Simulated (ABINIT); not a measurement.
# Rhodium: vibrational entropy S against temperature, fitted and tested on a withheld row

The database entry behind the starting cell differs from later determinations by our own check (an axis about 0.2 % short against later determinations), so it need not match the best structure at ambient conditions.

System: Rhodium, 1 Rh in the cell, space group Fm-3m. Cell as run: a = 2.711, b = 2.711, c = 2.711 Å, angles 60.0, 60.0, 60.0°, 1 atoms. From the study “Rhodium (Fm-3m): phonons and their coupling to the electrons”.

Method: DFT PBE, scalar-relativistic, plane waves, PseudoDojo norm-conserving pseudopotentials (ABINIT 10.8.3). Settings shared by all rows: cutoff 40 Ha, 12×12×12 k-mesh, nonlocal form Legendre, Gaussian occupations, smearing width 0.01 Ha, 4×4×4 q-mesh, DOS mesh 20×20×20. The base run prints -1.2 GPa, mostly the error of a finite basis; the relaxation, with a smoothed and higher cutoff, had brought the cell to rest. These are harmonic frequencies at zero temperature: anharmonic shifts and linewidths and thermal expansion are left out.

Harmonic thermodynamic functions per atom, summed over the density of states scaled to three modes an atom; melting is ignored.

The table, with one value held back:

| temperature (K) | vibrational entropy S (J/mol-atom/K) |
| --- | --- |
| 0 | 0.00 |
| 50 | 1.86 |
| 100 | 9.17 |
| 200 | 22.54 |
| 300 | 31.82 |
| 400 | 38.69 |
| 500 | ? |
| 600 | 48.58 |
| 700 | 52.38 |
| 800 | 55.68 |
| 900 | 58.60 |
| 1000 | 61.21 |

**Question.** What vibrational entropy S should the row at temperature = 500 K hold? Fit a suitable law to the other rows.

**Law.** At high temperature the harmonic entropy is S = 3R [ln(T/θ₀) + 1] + b/T², with kθ₀ the geometric mean of ħω, so S − 3R ln T is a straight line in 1/T² (3R = 24.943 J/(mol K), T in K). Only rows from 300 K up are used. In symbols, S − 3R ln T = c0 + c1 (10⁴/T²), with vibrational entropy S in J/mol-atom/K.

**Fit.** Least squares on 7 rows: the means are 0.0371096 for 10⁴/T² and -110.92 for S − 3R ln T; the sums about the means are Sxx = 0.00829651 and Sxy = 0.0525895. So c1 = Sxy/Sxx = 6.3388 and c0 = -110.92 − c1 × 0.0371096 = -111.155.

| temperature (K) | 10⁴/T² | S − 3R ln T | computed | fit | computed − fit |
| --- | --- | --- | --- | --- | --- |
| 300 | 0.11111 | -110.4517 | 31.82 | 31.821 | -0.001 |
| 400 | 0.0625 | -110.7575 | 38.69 | 38.689 | 0.001 |
| 600 | 0.027778 | -110.9812 | 48.58 | 48.582 | -0.002 |
| 700 | 0.020408 | -111.0262 | 52.38 | 52.381 | -0.001 |
| 800 | 0.015625 | -111.0569 | 55.68 | 55.681 | -0.001 |
| 900 | 0.012346 | -111.0749 | 58.60 | 58.598 | 0.002 |
| 1000 | 0.01 | -111.0929 | 61.21 | 61.211 | -0.001 |

The intercept is 3R (1 − ln θ₀), so θ₀ = exp(1 − c0/3R) = 234 K, or 163 cm⁻¹.

**Prediction.** At temperature = 500 K, 10⁴/T² = 0.04, the fit gives S − 3R ln T = -110.9014, so the law predicts 44.112 J/mol-atom/K. The computed value is 44.11 J/mol-atom/K, within one unit of its last digit of the prediction. The row lies between fitted rows, so this is an interpolation.

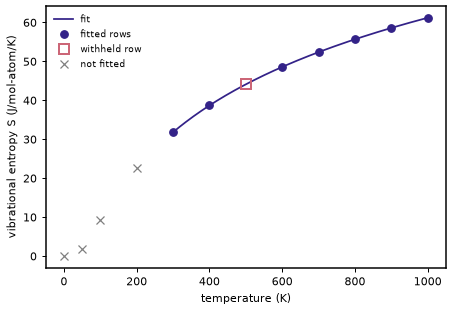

The rows, the fitted law and the withheld row.

Wall times in the study that this comes from, which may hold more runs than are used here (ABINIT, PBE, Rh, 1 atom, k-mesh 12×12×12, cutoff 40 Ha), on shared hosts:

| run | q-mesh | hardware | wall time |
| --- | --- | --- | --- |
| single point | – | 4 MPI ranks of Arm Neoverse V1 | 13 s |
| phonons by linear response | 4×4×4 | 4 MPI ranks of Arm Neoverse V1 | 59 min |
| phonon density of states | 4×4×4 | 1 thread of Arm Neoverse V1 | 0.68 s |

Each time is that of one step. Some steps read the files of earlier runs, which need not all be listed here.

[Hosts, paths, dates, database ids (printed as entryN), source tags and the programs' standing remarks are cut or masked in the printed files.]
